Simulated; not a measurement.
**Single-point calculation of Li4Nb4O11 (charge +2)**

- system: Li4Nb4O11 (defect cell, 19 atoms in the cell, total charge +2)
- method: DFT PBEsol, scalar-relativistic, plane waves, PAW, PAW set soft_1, no spin polarisation

The structure derives from an entry of the Crystallography Open Database. Figures and captions count atoms from 1; the log counts them from 0 in places.

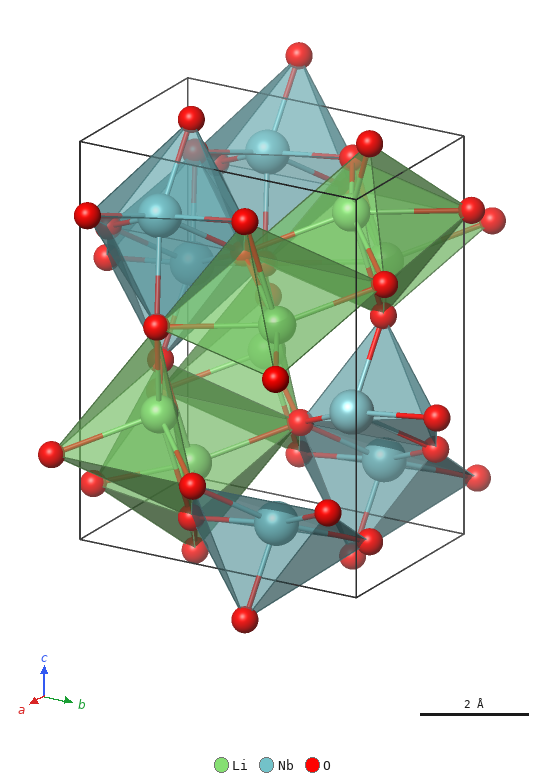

Fig. 1: The structure (polyhedral view of the cell of the calculation, seen slightly off an axis; polyhedra are completed across the faces of the cell).

**Input file**
```yaml
crystal:
  lattice:
    - [5.1950821957, 0.0, 0.0]
    - [0.0, 2.9993821042, -4.7271664166]
    - [0.0, 5.9987642083, 4.7271664167]
  atoms:
    - { symbol: Li, position: [0.0, 0.2865432153, 0.3567283924] }
    - { symbol: Li, position: [0.5, 0.7865432153, 0.8567283924] }
    - { symbol: Li, position: [0.0, 0.7134567847, 0.6432716076] }
    - { symbol: Li, position: [0.5, 0.2134567847, 0.1432716076] }
    - { symbol: Nb, position: [0.0, 0.7111568631, 0.1444215685] }
    - { symbol: Nb, position: [0.5, 0.2111568631, 0.6444215685] }
    - { symbol: Nb, position: [0.0, 0.2888431369, 0.8555784315] }
    - { symbol: Nb, position: [0.5, 0.7888431369, 0.3555784315] }
    - { symbol: O, position: [0.8020967884, 0.0253128181, 0.7589912829] }
    - { symbol: O, position: [0.3020967884, 0.5253128181, 0.2589912829] }
    - { symbol: O, position: [0.3273039138, 0.1547135204, 0.8883919851] }
    - { symbol: O, position: [0.3705992977, 0.852616732, 0.5862951967] }
    - { symbol: O, position: [0.8705992977, 0.352616732, 0.0862951967] }
    - { symbol: O, position: [0.1979032116, 0.9746871819, 0.2410087171] }
    - { symbol: O, position: [0.6979032116, 0.4746871819, 0.7410087171] }
    - { symbol: O, position: [0.1726960862, 0.3452864796, 0.6116080149] }
    - { symbol: O, position: [0.6761581928, 0.922030738, 0.0773001279] }
    - { symbol: O, position: [0.6294007023, 0.147383268, 0.4137048033] }
    - { symbol: O, position: [0.1294007023, 0.647383268, 0.9137048033] }
total_charge: 2
basis:
  ecutwfc: 420
kpoints:
  mp_grid: { grid: [4, 4, 4] }
hamiltonian:
  xc: pbesol
  pseudopotentials: { kind: paw, paw: { folder: soft_1 } }
scf:
  occupations: { method: gaussian, width: 0.05 }
output:
  forces: true
  stress: true
  eigenvalues: true
  write_density: true
  write_potential: true
  elf: true
  volumetric_format: npy
```

Machine: 4 threads of Arm Neoverse N1, 98 GiB of memory available, shared host.

Launch command:
```bash
dft run input.yaml --threads 4 --pin off --max-ram 8192MiB --backend cpu --events-out ev --progress --plain --runs-dir out
```

**What the program printed**
```
Warning: [file] the record states the generating functional pbe (its physics header spells it `PBE`), which answers neither for hamiltonian.xc's functional nor for the pbesol family's — results may be inconsistent (PPs are generated against a specific XC)
Warning: [file] the record states the generating functional pbe (its physics header spells it `PBE`), which answers neither for hamiltonian.xc's functional nor for the pbesol family's — results may be inconsistent (PPs are generated against a specific XC)
Warning: [file] the record states the generating functional pbe (its physics header spells it `PBE`), which answers neither for hamiltonian.xc's functional nor for the pbesol family's — results may be inconsistent (PPs are generated against a specific XC)
Engine: dft, aarch64-unknown-linux-gnu
Pseudopotentials: kind: paw
Pseudopotential: Li, paw, valence charge 3, recommended cutoff 420 eV (normal), [file]
Pseudopotential: Nb, paw, valence charge 13, recommended cutoff 420 eV (normal), [file]
Pseudopotential: O, paw, valence charge 6, recommended cutoff 420 eV (normal), [file]
Functional definition: PBEsol
  exchange = pbesol_x
  correlation = pbesol_c
Crystal: 19 atoms, lattice volume = 220.977 Å³
Basis set: ecut = 420 eV, 4339 PW (Γ), exchange–correlation on 72×80×108 points (8 copies of the dense FFT grid, shifted against one another)
Bands: 83, of which v1, the nominal top of the filled ones, is band 64 counted from 1 (63 counted from 0)
Symmetry: 1 space group operations
Space group: P1 (ITA 1), of the structure as read, at distance tolerance 6.0e-5 Å
k-points: 36 of 64 (time reversal used)
Non-local potential: Li, projectors of the file, l = 0: 3, l = 1: 2, l = 2: 1
Non-local potential: Nb, projectors of the file, l = 0: 3, l = 1: 2, l = 2: 2, l = 3: 1
Non-local potential: O, projectors of the file, l = 0: 2, l = 1: 2, l = 2: 1
PAW form: soft (Blöchl's): semilocal exchange-correlation on the pseudo side does not see the compensation charge
PAW frozen core: Nb, regenerated for the run's functional, and the local potential with it (the file was generated under x = pbe(κ = 0.804, μ = 0.2195149727645171), c = pbe(β = 0.06672455060314922))
PAW frozen core: O, regenerated for the run's functional, and the local potential with it (the file was generated under x = pbe(κ = 0.804, μ = 0.2195149727645171), c = pbe(β = 0.06672455060314922))
PAW one-centre angular grid: Li, 110 points (default); XC on 64 Gauss nodes
PAW one-centre angular grid: Nb, 590 points (default); XC on 64 Gauss nodes
PAW one-centre angular grid: O, 110 points (default); XC on 64 Gauss nodes
Initial density: superposition of atomic densities (chi_scale 0.1, normalization cell, long waves kept (reshape's long-wave potential 0.29 eV rms))
Initial wavefunctions: pseudopotential atomic-orbital guess
Functional: x = pbesol(κ = 0.804, μ = 0.12345679012345678), c = pbesol(β = 0.046)
SCF iter   1: F=—  HF=-24999.322502 eV  |F-HF|=—  |Δ(HF+E_count)|=         —  Δρ=8.58e-2  dr2=1.71e1  ethr=3.10e-3  ⟨swp⟩=5.0  Hψ=10000  notcnv=0  defer=208
preconditioner: auto → Resta (q_TF=auto, 2.491 Å⁻¹)  ε∞=5.4  [insulator: Δε(μ)=2.155 eV  Ē_g=11.137 eV  σ=0.050 eV  W_gap=1.00  n_scr=54 (ndim 8)  ℏωp=23.4 eV  f_vac=0.000  D(μ)=0.00/eV (n_scr^D=0)  ε∞_Penn≈5.4]
SCF iter   2: F=—  HF=-24996.693402 eV  |F-HF|=—  |Δ(HF+E_count)|=    2.63e0  Δρ=4.10e-2  dr2=4.28e0  ethr=3.10e-3  ⟨swp⟩=2.1  Hψ=4886  notcnv=0  defer=459
SCF iter   3: F=—  HF=-24995.952707 eV  |F-HF|=—  |Δ(HF+E_count)|=   7.41e-1  Δρ=7.82e-3  dr2=1.77e-1  ethr=3.10e-3  ⟨swp⟩=2.6  Hψ=4572  notcnv=0  defer=459
SCF iter   4: F=—  HF=-24995.951373 eV  |F-HF|=—  |Δ(HF+E_count)|=   1.33e-3  Δρ=1.97e-3  dr2=1.55e-2  ethr=1.39e-4  ⟨swp⟩=2.6  Hψ=4590  notcnv=0  defer=452
SCF iter   5: F=—  HF=-24995.957944 eV  |F-HF|=—  |Δ(HF+E_count)|=   6.57e-3  Δρ=6.08e-4  dr2=1.36e-3  ethr=1.21e-5  ⟨swp⟩=2.0  Hψ=3787  notcnv=0  defer=452
SCF iter   6: F=—  HF=-24995.958791 eV  |F-HF|=—  |Δ(HF+E_count)|=   8.48e-4  Δρ=2.02e-4  dr2=1.29e-4  ethr=1.06e-6  ⟨swp⟩=2.0  Hψ=3751  notcnv=0  defer=452
SCF iter   7: F=—  HF=-24995.958863 eV  |F-HF|=—  |Δ(HF+E_count)|=   7.20e-5  Δρ=6.21e-5  dr2=1.23e-5  ethr=1.01e-7  ⟨swp⟩=2.0  Hψ=4696  notcnv=0  defer=452
SCF iter   8: F=—  HF=-24995.958930 eV  |F-HF|=—  |Δ(HF+E_count)|=   6.68e-5  Δρ=2.03e-5  dr2=1.20e-6  ethr=9.64e-9  ⟨swp⟩=2.0  Hψ=4791  notcnv=0  defer=452
SCF iter   9: F=—  HF=-24995.958931 eV  |F-HF|=—  |Δ(HF+E_count)|=   4.15e-7  Δρ=6.67e-6  dr2=1.09e-7  ethr=9.39e-10  ⟨swp⟩=2.0  Hψ=4696  notcnv=0  defer=452
SCF iter  10: F=-24995.958931 eV  HF=-24995.958931 eV  |F-HF|=2.74e-9  |Δ(HF+E_count)|=   3.52e-8  Δρ=1.63e-6  dr2=7.85e-9  ethr=7.81e-11  ⟨swp⟩=14.4  Hψ=20164  notcnv=0
SCF 1 converged in 10 iterations: F = -24995.958931 eV  dr2 = 7.85e-9
  greatest PAW one-centre occupation: 1.000 electrons in one spin orbital (limit 2), on the Li atom at site 3 (counted from 0), in its partial waves of l = 0
```

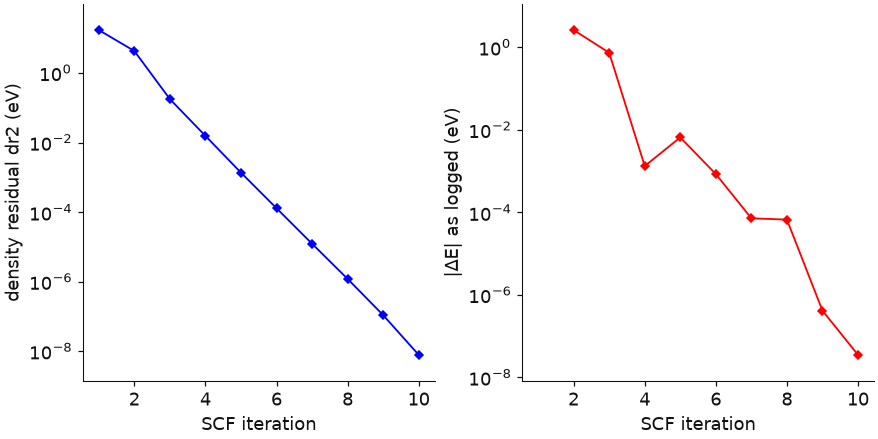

Fig. 2: Convergence of the self-consistent field: density residual dr2 and size of the energy change against the SCF iteration. The residual falls at every step.

```
SCF converged after 10 iterations
Free energy (F): -24995.958931 eV
Harris-Foulkes:  -24995.958931 eV  (|F-HF|=2.74e-9)
Internal energy: -24995.958931 eV  (E = F + TS)
E sigma→0 (E₀):  -24995.958931 eV
Fermi energy:    7.089497 eV
--- Per-component energies (eV) ---
  E_band       = -1172.237836
  E_kinetic    = 3360.972322
  E_local      = -9063.497362  (includes V_loc(G=0)·N_el)
  E_nonlocal   = 861.342637
  E_hartree    = 3241.833450
  E_xc         = -1451.224597
  E_vxc        = -1816.866010  (∫ρ·V_xc dr)
  E_paw        = -13907.039430  (= ΣΔE_a)
  E_vpaw       = -997.865099  (= ΣTr[D̂ρ^β])
  E_aug_tail   = 0.009584  (compensation charges beyond the density's cutoff)
  E_ewald      = -8039.498540
  E_core_change = 1.143005  (= ΣΔE_core)
  E_smearing   = -0.000000  (= −TS)
  E_closure    = 0.000000  (closes the sum)
  E_deformation_potential = 32.764451  (in the stress; not in F)
  Σ components = -24995.958931   (vs F -24995.958931, Δ=0.00e0)
--- Forces (eV/Å), atoms counted from 1 ---
  atom   1  Li     0.26855655    -0.50168248     0.71357417
  atom   2  Li     0.15276466     0.14110341     0.00008094
  atom   3  Li     0.28826916     0.95193731     0.55290024
  atom   4  Li    -0.01057166    -0.27835761    -0.21899729
  atom   5  Nb    -0.69952513    -4.91686040    -4.11607265
  atom   6  Nb     0.13270309     2.20854279     0.43219304
  atom   7  Nb     0.12427890    -1.31754506     0.62256383
  atom   8  Nb    -3.96354816     1.55136733    -2.97211738
  atom   9  O      0.00223001    -0.45400787    -0.35870660
  atom  10  O     -0.01294725     1.09937846    -0.44267499
  atom  11  O     -0.36871495    -0.27056710    -0.53990402
  atom  12  O      0.72575880    -2.36453168    -0.30758999
  atom  13  O     -0.03761428     2.87498051    -0.51423812
  atom  14  O      1.24212654     0.63252579     1.69883086
  atom  15  O      0.04389324    -0.38286612    -0.52621603
  atom  16  O     -0.29477445     0.03235318    -0.38757062
  atom  17  O      2.52476793     0.34558098     5.56696366
  atom  18  O      0.36812528    -1.47458909     0.44018850
  atom  19  O     -0.48576951     2.12323818     0.35682007
  max |Σ_I F_I| component: 2.76e-5 eV/Å
--- Stress (GPa, compression-positive) ---
        1.519692       0.970680      -3.091781
        0.970671       1.383155      -0.370176
       -3.091790      -0.370182      -1.741827
  P = ⅓ Tr σ = 0.3870 GPa (3.870 kbar)
--- Band table (eV; the first three rows and the last of 36) ---
  k-point 0: bands = ["-48.8557", "-48.1611", "-47.3082", "-47.1758", "-35.8810", "-35.7964", "-34.6213", "-34.5619", "-25.1718", "-25.0832", "-24.8908", "-24.5481", "-24.3827", "-24.1236", "-23.8525", "-23.6936", "-23.5499", "-23.4832", "-23.3324", "-23.2960", "-10.6752", "-10.2532", "-10.2263", "-9.9052", "-9.6576", "-9.5696", "-9.1520", "-9.1051", "-8.8232", "-8.5677", "-8.3686", "1.8104", "2.0429", "2.2081", "2.3547", "2.4412", "2.5888", "2.7569", "2.9429", "3.0368", "3.2113", "3.2458", "3.3675", "3.4752", "3.8047", "3.8614", "4.2452", "4.3427", "4.4380", "4.5559", "4.6586", "4.8251", "5.0661", "5.2046", "5.3531", "5.5377", "5.6790", "5.7842", "5.8185", "5.8987", "5.9999", "6.4634", "6.4765", "6.5541", "7.5336", "8.8824", "9.0066", "9.8100", "10.1030", "10.3306", "10.4109", "11.0577", "11.1652", "11.3736", "11.4778", "11.5819", "11.7453", "11.8447", "12.9421", "13.1515", "13.9650", "14.4842", "14.6589"]
  k-point 1: bands = ["-48.8557", "-48.1611", "-47.3082", "-47.1758", "-35.8810", "-35.7964", "-34.6213", "-34.5619", "-25.1718", "-25.0832", "-24.8908", "-24.5482", "-24.3827", "-24.1234", "-23.8523", "-23.6934", "-23.5505", "-23.4831", "-23.3322", "-23.2961", "-10.6400", "-10.3049", "-10.2113", "-9.9186", "-9.6800", "-9.5526", "-9.1488", "-9.0970", "-8.8232", "-8.5644", "-8.3608", "1.8345", "2.0611", "2.2348", "2.3554", "2.4503", "2.5841", "2.7091", "2.9479", "3.0163", "3.1006", "3.2228", "3.3787", "3.4938", "3.8213", "3.8803", "4.1235", "4.2727", "4.5149", "4.6202", "4.8322", "4.9497", "5.0951", "5.1511", "5.3202", "5.4707", "5.6337", "5.6758", "5.8031", "5.9570", "6.0545", "6.4272", "6.5060", "6.5294", "7.5574", "8.8611", "9.0249", "9.7940", "10.1024", "10.3330", "10.4017", "11.0630", "11.1773", "11.3683", "11.5026", "11.5864", "11.7792", "11.8681", "12.9676", "13.1546", "13.9321", "14.3972", "14.5761"]
  k-point 2: bands = ["-48.8557", "-48.1611", "-47.3082", "-47.1758", "-35.8810", "-35.7964", "-34.6213", "-34.5619", "-25.1717", "-25.0832", "-24.8909", "-24.5483", "-24.3827", "-24.1232", "-23.8521", "-23.6933", "-23.5512", "-23.4829", "-23.3320", "-23.2962", "-10.5922", "-10.3612", "-10.2056", "-9.9304", "-9.6952", "-9.5425", "-9.1471", "-9.0879", "-8.8230", "-8.5613", "-8.3529", "1.8730", "2.0569", "2.2115", "2.4406", "2.4833", "2.5576", "2.7703", "2.8124", "2.9099", "2.9982", "3.3037", "3.4206", "3.5716", "3.6118", "3.9505", "4.1665", "4.2263", "4.5759", "4.6943", "4.8390", "5.0088", "5.1681", "5.1979", "5.2734", "5.4525", "5.5608", "5.5993", "5.7475", "5.9614", "6.1513", "6.4092", "6.4622", "6.5420", "7.5792", "8.8391", "9.0461", "9.7812", "10.0891", "10.3235", "10.4136", "11.0801", "11.1646", "11.3658", "11.5244", "11.6032", "11.7973", "11.9119", "12.9976", "13.1657", "13.8805", "14.3090", "14.5105"]
  k-point 35: bands = ["-48.8547", "-48.1622", "-47.3013", "-47.1828", "-35.8810", "-35.7964", "-34.6213", "-34.5619", "-25.1662", "-25.0884", "-24.8930", "-24.5215", "-24.4000", "-24.1378", "-23.7910", "-23.7822", "-23.5237", "-23.4115", "-23.3839", "-23.3147", "-10.4304", "-10.2729", "-10.1691", "-9.8276", "-9.7261", "-9.6113", "-9.2608", "-9.2327", "-8.7545", "-8.6824", "-8.3344", "1.8656", "2.0867", "2.1763", "2.2426", "2.3748", "2.6224", "2.6976", "2.8313", "3.0362", "3.0677", "3.3096", "3.5431", "3.6402", "3.7569", "3.8368", "4.0168", "4.1960", "4.6374", "4.7491", "4.7970", "5.0431", "5.1438", "5.2153", "5.2443", "5.3708", "5.5883", "5.6708", "5.8144", "5.8489", "6.1047", "6.2950", "6.3933", "6.5936", "7.5563", "8.9925", "9.1025", "9.6023", "10.1879", "10.2920", "10.4803", "10.7438", "11.1121", "11.2145", "11.5359", "11.6242", "11.7577", "11.9970", "12.6622", "13.3926", "14.0316", "14.6595", "14.7581"]
```

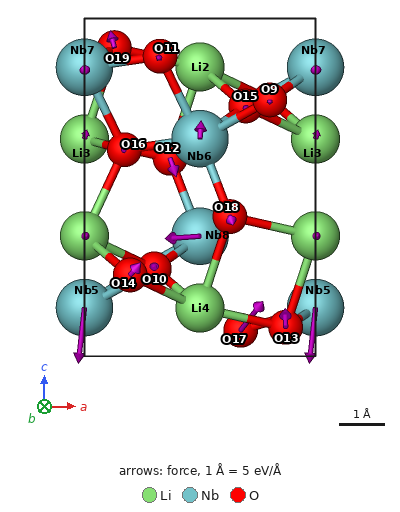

Fig. 3: Forces on the atoms as pink arrows (ball-and-stick view of the cell of the calculation, along the b axis; atoms are numbered from 1 in the order of the input); the smallest are left out. The largest act on Nb5 (6.45 eV/Å); O17 (6.12 eV/Å); Nb8 (5.19 eV/Å); O13 (2.92 eV/Å), among others. The geometry is not a stationary point of this energy.

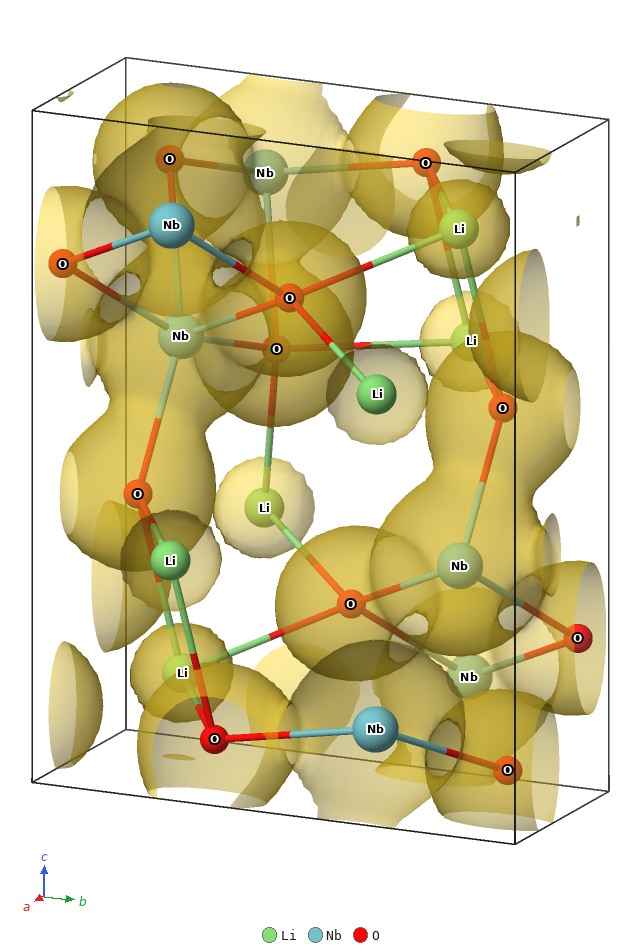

Fig. 4: Isosurface of the valence electron density at 0.5 e/Å³ (yellow), seen slightly off an axis. Sticks mark near contacts. The outline is the calculation cell. At this value the density is joined into sheets; it holds about 80 % of the electrons treated as valence (semicore included). It is pinched off along the Li–O (1.89 Å) and Li–O (2.00 Å) contacts. On the grid the lowest density along these lines, outside the cores, is 1.1 e/Å³ (Nb–O, 1.89 Å), 0.31 e/Å³ (Li–O, 1.89 Å), 0.24 e/Å³ (Li–O, 2.00 Å) and 0.64 e/Å³ (Nb–O, 2.12 Å). Core electrons are frozen (PAW), so the fields are smoothed inside the atomic spheres.

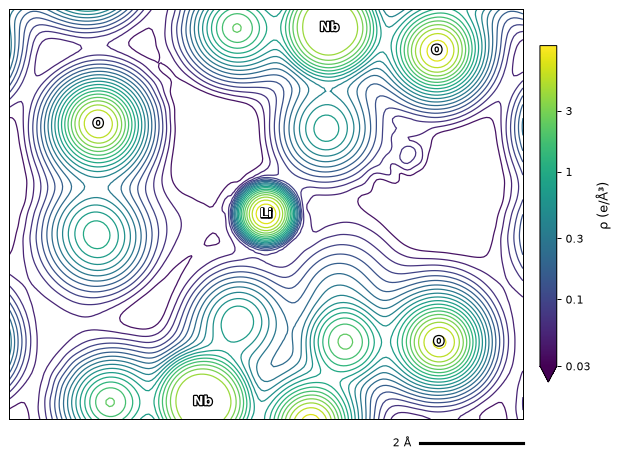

Fig. 5: Valence pseudo-density on the (111) plane of the calculation cell. Nb–O (2.12 Å): ρ is about 0.64 e/Å³ halfway. Away from the nuclei the density in this plane falls to 0.01 e/Å³ at its lowest.

**Key numbers**

| quantity | value |
| --- | --- |
| outcome | converged |
| electrons treated | 128 |
| free energy | −24995.9589 eV |
| Fermi energy | 7.089 eV |
| gap on the k-point mesh | 0.80 eV |
| pressure | 0.39 GPa |
| largest force (length of the vector) | 6.450 eV/Å |
| wall time | 47 s (CPU time 3 min) |
| peak memory | 0.92 GiB |

**Notes**

Warnings of the run: the PAW datasets were made with another functional.
